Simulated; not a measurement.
**AlO+ (triplet): from Hartree-Fock to the top rungs at distance Al1–O2 = 3.853 Å, 6-31G**

How much of the correlation energy of AlO+ (triplet) does each wave-function method recover here?

Computed with an electronic-structure code, Gaussian basis. Level: 6-31G, core rule «outside noble gas», up to 6 orbitals frozen.

Plan: UHF; CCSD(T) on ROHF; CCSD(T) on UHF; BCCD(T) on ROHF; CISD; CCSDT(Q) on ROHF; CCSDT(Q) on UHF; CISDTQ; CCSDTQ on ROHF; CCSDTQ on UHF; CASSCF and MRCISD+Q, 4 electrons in 4 orbitals; CASSCF and NEVPT2, 4 electrons in 4 orbitals; CASSCF and MRCISD+Q, 8 electrons in 8 orbitals; CASSCF and MRCISD+Q(relaxed), 8 electrons in 8 orbitals; CASSCF and NEVPT2, 8 electrons in 8 orbitals; Full CI.

38 further runs of the same task are left out: 18 for a known fault of the program, 17 that didn't finish, 3 set aside as unsound or not needed.

### 1 The system

The geometry derives from a PBE0/def2-TZVP stationary point (not a proven minimum). One bond is set to the value named and the two fragments are kept rigid.

2 atoms, charge 1, spin multiplicity 3.

Atoms are counted from 1 here; the program's logs count them from 0.

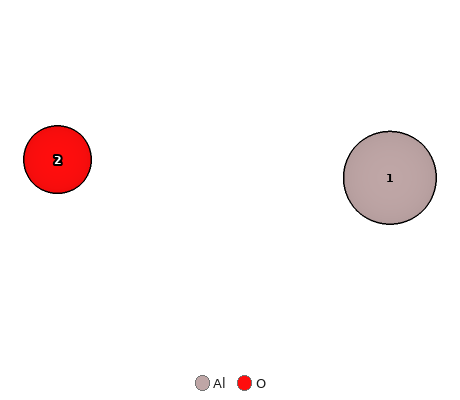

The structure; aluminium light grey, oxygen red; atoms are numbered from 1 in the order of the file.

As a file:

```xyz
2
charge 1, multiplicity 3
Al    0.0000    0.0000    0.0000
O     0.0000    0.0000    3.8530
```

In the tables R marks a restricted open-shell determinant and U an unrestricted one; 'pair' is the active space of 4 electrons in 4 orbitals; 'valence' is the active space of 8 electrons in 8 orbitals; energies count from the table's Hartree-Fock row.

### 2 UHF

Input file in.yaml:

```yaml
crystal:
  periodic: [false, false, false]
  atoms:
    - {symbol: Al, position_ang: [0.000000, 0.000000, 0.000000]}
    - {symbol: O, position_ang: [0.000000, 0.000000, 3.853000]}
basis:
  gaussian: {orbitals: 6-31G}
total_charge: 1
magnetization: {spin_polarized: true, initial_magnetization: 2}
hamiltonian: {xc: hf}
output: {orbitals: {seedname: orbitals}}
```

Launch:

```
$ dft run in.yaml --threads 1 --pin off --events-out ev --progress --plain --max-ram 2393MiB
```

Output:

```text
Functional definition: HF
  name "HF"
  cite "Fock, Z. Phys. 61, 126 (1930) doi:10.1007/BF01340294"
  parent pbe
  exchange = exact_x
  correlation = 0
213 factors; integrals over basis functions are off by at most 3.6e-4 eV
mean field evaluation 1: about -8592.2895 eV, gradient 4.1e1 eV
mean field evaluation 2: about -8592.3106 eV, gradient 4.1e1 eV
mean field evaluation 4: about -8593.5730 eV, gradient 3.6e1 eV
mean field evaluation 8: about -8593.5729 eV, gradient 3.6e1 eV
mean field evaluation 16: about -8610.5492 eV, gradient 4.9e-4 eV
mean field evaluation 32: about -8610.6630 eV, gradient 9.3e-5 eV
mean field evaluation 64: about -8597.1774 eV, gradient 1.1e1 eV
mean field evaluation 96: about -8609.7166 eV, gradient 1.1e1 eV
mean field evaluation 128: about -8610.5492 eV, gradient 3.5e-2 eV
mean field evaluation 160: about -8610.6400 eV, gradient 7.4e-1 eV
mean field -8610.66295206 eV, -316.4360269712 hartree, gradient 1.3e-6 eV, S^2 2.004762; 2 other end points of the search recorded, 0 dependent functions left out
reference -8610.66295206 eV, -316.4360269712 hartree; 11, 9 occupied and 11, 13 virtual orbitals, 213 factors
Total energy: -8610.66295206 eV, -316.4360269712 hartree
```

Wall time 0.33 s (1 thread of Arm Neoverse V1, shared host).

From the report: ⟨S²⟩ of the determinant 2.005 (pure triplet: 2.00).

### 3 CCSD(T) on ROHF

Input file in.yaml:

```yaml
crystal:
  periodic: [false, false, false]
  atoms:
    - {symbol: Al, position_ang: [0.000000, 0.000000, 0.000000]}
    - {symbol: O, position_ang: [0.000000, 0.000000, 3.853000]}
basis:
  gaussian: {orbitals: 6-31G}
total_charge: 1
magnetization: {spin_polarized: false, initial_magnetization: 2}
correlation: {method: ccsd_t, electrons: outside_noble_gas}
output: {forces: true}
```

Launched as before.

Output, shortened:

```text
Functional definition: HF
  name "HF"
  cite "Fock, Z. Phys. 61, 126 (1930) doi:10.1007/BF01340294"
  parent pbe
[...]
213 factors; integrals over basis functions are off by at most 3.6e-4 eV
[...]
mean field -8610.60068788 eV, -316.4337388048 hartree, gradient 6.6e-7 eV, S^2 2.000000; 8 other end points of the search recorded, 0 dependent functions left out
[...]
determinant -8610.60068788 eV, -316.4337388048 hartree, with singles and doubles -8613.28211608 eV, -316.5322794738 hartree
determinant -8610.49263671 eV, -316.4297679977 hartree, with singles and doubles -8613.15510412 eV, -316.5276118700 hartree
determinant -8603.70365601 eV, -316.1802775586 hartree, with singles and doubles -8606.14240225 eV, -316.2698998300 hartree
determinant -8610.60068788 eV, -316.4337388048 hartree, with singles and doubles -8613.28280766 eV, -316.5323048888 hartree
determinant -8610.49263671 eV, -316.4297679977 hartree, with singles and doubles -8613.15516842 eV, -316.5276142333 hartree
6 core orbitals not correlated: weight in the atoms' cores, before any rotation towards them, 1.000 or more for the frozen orbitals, at most 0.000 for the correlated occupied ones
reference -8610.60068788 eV, -316.4337388048 hartree; 5, 3 occupied and 11, 13 virtual orbitals, 213 factors
second order -1.96246218 eV of doubles, -0.03454628 eV of singles
cycle   1  -2.68212017 eV  change   -3.8e-7 eV  update   5.5e-6
[...]
cycle   9  -2.68212178 eV  change   -5.1e-8 eV  update   4.2e-8
perturbative correction -0.01073984 eV, -0.0003946818 hartree
[...]
Total energy: -8613.29354949 eV, -316.5326996439 hartree
Atom 0 at     0.000000     0.000000     0.000000 Å, force    -0.000000    -0.000000     0.084790 eV/Å
Atom 1 at     0.000000     0.000000     3.853000 Å, force    -0.000000     0.000000    -0.084790 eV/Å
Dipole moment:    -0.000000    -0.000000    -1.403349 e Å
```

It took 1.2 s on 1 thread of Arm Neoverse V1, shared host.

From the report: correlation -2.6929 eV; T1 0.013; largest double amplitude 0.11.

### 4 CCSD(T) on UHF

Edit in.yaml of step 3 so:

```diff
@@ -8,3 +8,3 @@
 total_charge: 1
-magnetization: {spin_polarized: false, initial_magnetization: 2}
+magnetization: {spin_polarized: true, initial_magnetization: 2}
 correlation: {method: ccsd_t, electrons: outside_noble_gas}
```

Launched as before.

Output, shortened:

```text
Functional definition: HF
  name "HF"
  cite "Fock, Z. Phys. 61, 126 (1930) doi:10.1007/BF01340294"
  parent pbe
[...]
213 factors; integrals over basis functions are off by at most 3.6e-4 eV
[...]
mean field -8610.66295206 eV, -316.4360269712 hartree, gradient 1.5e-6 eV, S^2 2.004762; 18 other end points of the search recorded, 0 dependent functions left out
determinant -8610.66295206 eV, -316.4360269712 hartree, with singles and doubles -8613.28309972 eV, -316.5323156218 hartree
determinant -8610.54920817 eV, -316.4318469605 hartree, with singles and doubles -8613.15628287 eV, -316.5276551883 hartree
determinant -8605.91340175 eV, -316.2614842165 hartree, with singles and doubles -8608.04617108 eV, -316.3398620439 hartree
determinant -8605.91212733 eV, -316.2614373827 hartree, with singles and doubles -8608.05042355 eV, -316.3400183195 hartree
[...]
determinant -8610.54920817 eV, -316.4318469605 hartree, with singles and doubles -8613.15635902 eV, -316.5276579869 hartree
6 core orbitals not correlated: weight in the atoms' cores, before any rotation towards them, 1.000 or more for the frozen orbitals, at most 0.000 for the correlated occupied ones
reference -8610.66295206 eV, -316.4360269712 hartree; 5, 3 occupied and 11, 13 virtual orbitals, 213 factors
second order -1.95752314 eV of doubles, -0.00000000 eV of singles
cycle   1  -2.62097256 eV  change   -7.4e-8 eV  update   5.6e-6
[...]
cycle   9  -2.62097424 eV  change   -6.9e-8 eV  update   4.2e-8
perturbative correction -0.01062349 eV, -0.0003904060 hartree
[...]
Total energy: -8613.29454979 eV, -316.5327364041 hartree
Atom 0 at     0.000000     0.000000     0.000000 Å, force    -0.000000    -0.000000     0.084779 eV/Å
Atom 1 at     0.000000     0.000000     3.853000 Å, force     0.000000    -0.000000    -0.084780 eV/Å
Dipole moment:    -0.000000    -0.000000    -1.403357 e Å
```

Wall time 1.4 s (1 thread of Arm Neoverse V1, shared host).

From the report: ⟨S²⟩ of the determinant 2.005 (pure triplet: 2.00); correlation -2.6316 eV; T1 0.007; largest double amplitude 0.09.

### 5 BCCD(T) on ROHF

Input file in.yaml:

```yaml
crystal:
  periodic: [false, false, false]
  atoms:
    - {symbol: Al, position_ang: [0.000000, 0.000000, 0.000000]}
    - {symbol: O, position_ang: [0.000000, 0.000000, 3.853000]}
basis:
  gaussian: {orbitals: 6-31G}
total_charge: 1
magnetization: {spin_polarized: false, initial_magnetization: 2}
correlation: {method: bccd_t, electrons: outside_noble_gas}
```

Same command.

Output, shortened:

```text
Functional definition: HF
  name "HF"
  cite "Fock, Z. Phys. 61, 126 (1930) doi:10.1007/BF01340294"
  parent pbe
[...]
213 factors; integrals over basis functions are off by at most 3.6e-4 eV
[...]
mean field -8610.60068788 eV, -316.4337388048 hartree, gradient 6.6e-7 eV, S^2 2.000000; 8 other end points of the search recorded, 0 dependent functions left out
[...]
determinant -8610.60068788 eV, -316.4337388048 hartree, with singles and doubles -8613.28211608 eV, -316.5322794738 hartree
determinant -8610.49263671 eV, -316.4297679977 hartree, with singles and doubles -8613.15510412 eV, -316.5276118700 hartree
determinant -8603.70365601 eV, -316.1802775586 hartree, with singles and doubles -8606.14240225 eV, -316.2698998300 hartree
determinant -8610.60068788 eV, -316.4337388048 hartree, with singles and doubles -8613.28280766 eV, -316.5323048888 hartree
determinant -8610.49263671 eV, -316.4297679977 hartree, with singles and doubles -8613.15516842 eV, -316.5276142333 hartree
6 core orbitals not correlated: weight in the atoms' cores, before any rotation towards them, 1.000 or more for the frozen orbitals, at most 0.000 for the correlated occupied ones
reference -8610.60068788 eV, -316.4337388048 hartree; 5, 3 occupied and 11, 13 virtual orbitals, 213 factors
second order -1.96246218 eV of doubles, -0.03454628 eV of singles
cycle   1  -2.68113627 eV  change    9.8e-4 eV  update   3.1e-3
[...]
cycle   7  -2.67935960 eV  change    6.4e-6 eV  update   8.9e-6
perturbative correction -0.01331805 eV, -0.0004894293 hartree
Total energy: -8613.29336553 eV, -316.5326928834 hartree
```

It took 1 s on 1 thread of Arm Neoverse V1, shared host.

From the report: correlation -2.6927 eV; largest double amplitude 0.11.

### 6 CISD

Edit in.yaml of step 5 so:

```diff
@@ -9,2 +9,2 @@
 magnetization: {spin_polarized: false, initial_magnetization: 2}
-correlation: {method: bccd_t, electrons: outside_noble_gas}
+correlation: {active_space: {ras: {orbitals: [3, 2, 11], electrons: 8, max_holes: 2, max_particles: 2}, fixed_orbitals: true}}
```

The command is unchanged.

Output:

```text
Functional definition: HF
  name "HF"
  cite "Fock, Z. Phys. 61, 126 (1930) doi:10.1007/BF01340294"
  parent pbe
  exchange = exact_x
  correlation = 0
213 factors; integrals over basis functions are off by at most 3.6e-4 eV
mean field evaluation 1: about -8592.2691 eV, gradient 5.5e1 eV
mean field evaluation 2: about -8592.2837 eV, gradient 5.5e1 eV
mean field evaluation 4: about -8593.5466 eV, gradient 5.0e1 eV
mean field evaluation 8: about -8593.5466 eV, gradient 5.0e1 eV
mean field evaluation 16: about -8610.4926 eV, gradient 1.6e-5 eV
mean field evaluation 32: about -8610.6007 eV, gradient 6.5e-3 eV
mean field evaluation 64: about -8610.4926 eV, gradient 4.2e-5 eV
mean field evaluation 96: about -8610.4926 eV, gradient 7.4e-3 eV
mean field -8610.60068788 eV, -316.4337388048 hartree, gradient 6.6e-7 eV, S^2 2.000000; 8 other end points of the search recorded, 0 dependent functions left out
reference -8610.60068788 eV, -316.4337388048 hartree; 11, 9 occupied and 11, 13 virtual orbitals, 213 factors
state -8613.15160723 eV, -316.5274833620 hartree
Total energy: -8613.15160723 eV, -316.5274833620 hartree
```

It took 0.75 s on 1 thread of Arm Neoverse V1, shared host.

From the report: 2,750 determinants.

### 7 CCSDT(Q) on ROHF

Edit in.yaml of step 6 so:

```diff
@@ -9,2 +9,2 @@
 magnetization: {spin_polarized: false, initial_magnetization: 2}
-correlation: {active_space: {ras: {orbitals: [3, 2, 11], electrons: 8, max_holes: 2, max_particles: 2}, fixed_orbitals: true}}
+correlation: {method: ccsdt_q, electrons: outside_noble_gas}
```

Launched as before.

Output, shortened:

```text
Functional definition: HF
  name "HF"
  cite "Fock, Z. Phys. 61, 126 (1930) doi:10.1007/BF01340294"
  parent pbe
[...]
366 factors; integrals over basis functions are off by at most 3.7e-8 eV
[...]
mean field -8610.60071852 eV, -316.4337399308 hartree, gradient 6.6e-7 eV, S^2 2.000000; 8 other end points of the search recorded, 0 dependent functions left out
[...]
determinant -8610.60071852 eV, -316.4337399308 hartree, with singles and doubles -8613.28218593 eV, -316.5322820407 hartree
determinant -8610.49266095 eV, -316.4297688885 hartree, with singles and doubles -8613.15516733 eV, -316.5276141930 hartree
determinant -8603.70369742 eV, -316.1802790804 hartree, with singles and doubles -8606.14246805 eV, -316.2699022481 hartree
determinant -8610.60071852 eV, -316.4337399308 hartree, with singles and doubles -8613.28287847 eV, -316.5323074910 hartree
determinant -8610.49266095 eV, -316.4297688885 hartree, with singles and doubles -8613.15523229 eV, -316.5276165803 hartree
6 core orbitals not correlated: weight in the atoms' cores, before any rotation towards them, 1.000 or more for the frozen orbitals, at most 0.000 for the correlated occupied ones
reference -8610.60071852 eV, -316.4337399308 hartree; 5, 3 occupied and 11, 13 virtual orbitals, 366 factors
second order -1.96251429 eV of doubles, -0.03454590 eV of singles
cycle   1  -2.43103069 eV  change   -4.3e-1 eV  update   7.0e-2
[...]
cycle  24  -2.69526645 eV  change   -6.1e-9 eV  update   9.5e-7
perturbative correction -0.00047416 eV, -0.0000174250 hartree
Total energy: -8613.29645912 eV, -316.5328065707 hartree
```

Wall time 3.1 s (1 thread of Arm Neoverse V1, shared host).

From the report: correlation -2.6957 eV; T1 0.013; largest double amplitude 0.11.

### 8 CCSDT(Q) on UHF

Edit in.yaml of step 7 so:

```diff
@@ -8,3 +8,3 @@
 total_charge: 1
-magnetization: {spin_polarized: false, initial_magnetization: 2}
+magnetization: {spin_polarized: true, initial_magnetization: 2}
 correlation: {method: ccsdt_q, electrons: outside_noble_gas}
```

The command is unchanged.

Output, shortened:

```text
Functional definition: HF
  name "HF"
  cite "Fock, Z. Phys. 61, 126 (1930) doi:10.1007/BF01340294"
  parent pbe
[...]
366 factors; integrals over basis functions are off by at most 3.7e-8 eV
[...]
mean field -8610.66298232 eV, -316.4360280834 hartree, gradient 2.0e-6 eV, S^2 2.004762; 18 other end points of the search recorded, 0 dependent functions left out
determinant -8610.66298232 eV, -316.4360280834 hartree, with singles and doubles -8613.28316956 eV, -316.5323181885 hartree
determinant -8610.54923183 eV, -316.4318478298 hartree, with singles and doubles -8613.15634643 eV, -316.5276575244 hartree
determinant -8605.91344426 eV, -316.2614857790 hartree, with singles and doubles -8608.04622767 eV, -316.3398641234 hartree
determinant -8605.91217059 eV, -316.2614389724 hartree, with singles and doubles -8608.05047587 eV, -316.3400202422 hartree
determinant -8605.83455743 eV, -316.2585867414 hartree, with singles and doubles -8608.10924697 eV, -316.3421800401 hartree
determinant -8610.66298232 eV, -316.4360280834 hartree, with singles and doubles -8613.28399517 eV, -316.5323485288 hartree
determinant -8610.54923183 eV, -316.4318478298 hartree, with singles and doubles -8613.15642267 eV, -316.5276603259 hartree
6 core orbitals not correlated: weight in the atoms' cores, before any rotation towards them, 1.000 or more for the frozen orbitals, at most 0.000 for the correlated occupied ones
reference -8610.66298232 eV, -316.4360280834 hartree; 5, 3 occupied and 11, 13 virtual orbitals, 366 factors
second order -1.95757514 eV of doubles, -0.00000000 eV of singles
cycle   1  -2.37448778 eV  change   -4.2e-1 eV  update   7.0e-2
[...]
cycle  22  -2.63397836 eV  change   -5.7e-8 eV  update   7.7e-7
perturbative correction -0.00052198 eV, -0.0000191825 hartree
Total energy: -8613.29748267 eV, -316.5328441853 hartree
```

It took 3 s on 1 thread of Arm Neoverse V1, shared host.

From the report: ⟨S²⟩ of the determinant 2.005 (pure triplet: 2.00); correlation -2.6345 eV; T1 0.007; largest double amplitude 0.09.

### 9 CISDTQ

Input file in.yaml:

```yaml
crystal:
  periodic: [false, false, false]
  atoms:
    - {symbol: Al, position_ang: [0.000000, 0.000000, 0.000000]}
    - {symbol: O, position_ang: [0.000000, 0.000000, 3.853000]}
basis:
  gaussian: {orbitals: 6-31G}
total_charge: 1
magnetization: {spin_polarized: false, initial_magnetization: 2}
correlation: {active_space: {ras: {orbitals: [3, 2, 11], electrons: 8, max_holes: 4, max_particles: 4}, fixed_orbitals: true}}
```

Same command.

Output:

```text
Functional definition: HF
  name "HF"
  cite "Fock, Z. Phys. 61, 126 (1930) doi:10.1007/BF01340294"
  parent pbe
  exchange = exact_x
  correlation = 0
213 factors; integrals over basis functions are off by at most 3.6e-4 eV
mean field evaluation 1: about -8592.2691 eV, gradient 5.5e1 eV
mean field evaluation 2: about -8592.2837 eV, gradient 5.5e1 eV
mean field evaluation 4: about -8593.5466 eV, gradient 5.0e1 eV
mean field evaluation 8: about -8593.5466 eV, gradient 5.0e1 eV
mean field evaluation 16: about -8610.4926 eV, gradient 1.6e-5 eV
mean field evaluation 32: about -8610.6007 eV, gradient 6.5e-3 eV
mean field evaluation 64: about -8610.4926 eV, gradient 4.2e-5 eV
mean field evaluation 96: about -8610.4926 eV, gradient 7.4e-3 eV
mean field -8610.60068788 eV, -316.4337388048 hartree, gradient 6.6e-7 eV, S^2 2.000000; 8 other end points of the search recorded, 0 dependent functions left out
reference -8610.60068788 eV, -316.4337388048 hartree; 11, 9 occupied and 11, 13 virtual orbitals, 213 factors
state -8613.29350248 eV, -316.5326979160 hartree
Total energy: -8613.29350248 eV, -316.5326979160 hartree
```

Wall time 2.4 s (1 thread of Arm Neoverse V1, shared host).

From the report: 142,604 determinants.

### 10 CCSDTQ on ROHF

Edit in.yaml of step 9 so:

```diff
@@ -9,2 +9,2 @@
 magnetization: {spin_polarized: false, initial_magnetization: 2}
-correlation: {active_space: {ras: {orbitals: [3, 2, 11], electrons: 8, max_holes: 4, max_particles: 4}, fixed_orbitals: true}}
+correlation: {method: ccsdtq, electrons: outside_noble_gas}
```

The command is unchanged.

Output, shortened:

```text
Functional definition: HF
  name "HF"
  cite "Fock, Z. Phys. 61, 126 (1930) doi:10.1007/BF01340294"
  parent pbe
[...]
366 factors; integrals over basis functions are off by at most 3.7e-8 eV
[...]
mean field -8610.60071852 eV, -316.4337399308 hartree, gradient 6.6e-7 eV, S^2 2.000000; 8 other end points of the search recorded, 0 dependent functions left out
[...]
determinant -8610.60071852 eV, -316.4337399308 hartree, with singles and doubles -8613.28218593 eV, -316.5322820407 hartree
determinant -8610.49266095 eV, -316.4297688885 hartree, with singles and doubles -8613.15516733 eV, -316.5276141930 hartree
determinant -8603.70369742 eV, -316.1802790804 hartree, with singles and doubles -8606.14246805 eV, -316.2699022481 hartree
determinant -8610.60071852 eV, -316.4337399308 hartree, with singles and doubles -8613.28287847 eV, -316.5323074910 hartree
determinant -8610.49266095 eV, -316.4297688885 hartree, with singles and doubles -8613.15523229 eV, -316.5276165803 hartree
6 core orbitals not correlated: weight in the atoms' cores, before any rotation towards them, 1.000 or more for the frozen orbitals, at most 0.000 for the correlated occupied ones
reference -8610.60071852 eV, -316.4337399308 hartree; 5, 3 occupied and 11, 13 virtual orbitals, 366 factors
second order -1.96251429 eV of doubles, -0.03454590 eV of singles
cycle   1  -2.43103069 eV  change   -4.3e-1 eV  update   7.0e-2
[...]
cycle  34  -2.69582517 eV  change   -9.6e-9 eV  update   6.6e-7
Total energy: -8613.29654369 eV, -316.5328096786 hartree
```

Run time: 23 s. Hardware: 1 thread of Arm Neoverse V1, shared host.

From the report: correlation -2.6958 eV; T1 0.013; largest double amplitude 0.11.

### 11 CCSDTQ on UHF

Edit in.yaml of step 10 so:

```diff
@@ -8,3 +8,3 @@
 total_charge: 1
-magnetization: {spin_polarized: false, initial_magnetization: 2}
+magnetization: {spin_polarized: true, initial_magnetization: 2}
 correlation: {method: ccsdtq, electrons: outside_noble_gas}
```

The command is unchanged.

Output, shortened:

```text
Functional definition: HF
  name "HF"
  cite "Fock, Z. Phys. 61, 126 (1930) doi:10.1007/BF01340294"
  parent pbe
[...]
366 factors; integrals over basis functions are off by at most 3.7e-8 eV
[...]
mean field -8610.66298232 eV, -316.4360280834 hartree, gradient 2.0e-6 eV, S^2 2.004762; 18 other end points of the search recorded, 0 dependent functions left out
determinant -8610.66298232 eV, -316.4360280834 hartree, with singles and doubles -8613.28316956 eV, -316.5323181885 hartree
determinant -8610.54923183 eV, -316.4318478298 hartree, with singles and doubles -8613.15634643 eV, -316.5276575244 hartree
determinant -8605.91344426 eV, -316.2614857790 hartree, with singles and doubles -8608.04622767 eV, -316.3398641234 hartree
determinant -8605.91217059 eV, -316.2614389724 hartree, with singles and doubles -8608.05047587 eV, -316.3400202422 hartree
determinant -8605.83455743 eV, -316.2585867414 hartree, with singles and doubles -8608.10924697 eV, -316.3421800401 hartree
determinant -8610.66298232 eV, -316.4360280834 hartree, with singles and doubles -8613.28399517 eV, -316.5323485288 hartree
determinant -8610.54923183 eV, -316.4318478298 hartree, with singles and doubles -8613.15642267 eV, -316.5276603259 hartree
6 core orbitals not correlated: weight in the atoms' cores, before any rotation towards them, 1.000 or more for the frozen orbitals, at most 0.000 for the correlated occupied ones
reference -8610.66298232 eV, -316.4360280834 hartree; 5, 3 occupied and 11, 13 virtual orbitals, 366 factors
second order -1.95757514 eV of doubles, -0.00000000 eV of singles
cycle   1  -2.37448778 eV  change   -4.2e-1 eV  update   7.0e-2
[...]
cycle  35  -2.63456447 eV  change  -4.8e-10 eV  update   5.7e-7
Total energy: -8613.29754679 eV, -316.5328465419 hartree
```

Wall time 24 s (1 thread of Arm Neoverse V1, shared host).

From the report: ⟨S²⟩ of the determinant 2.005 (pure triplet: 2.00); correlation -2.6346 eV; T1 0.007; largest double amplitude 0.09.

[end of part 1 of 2]
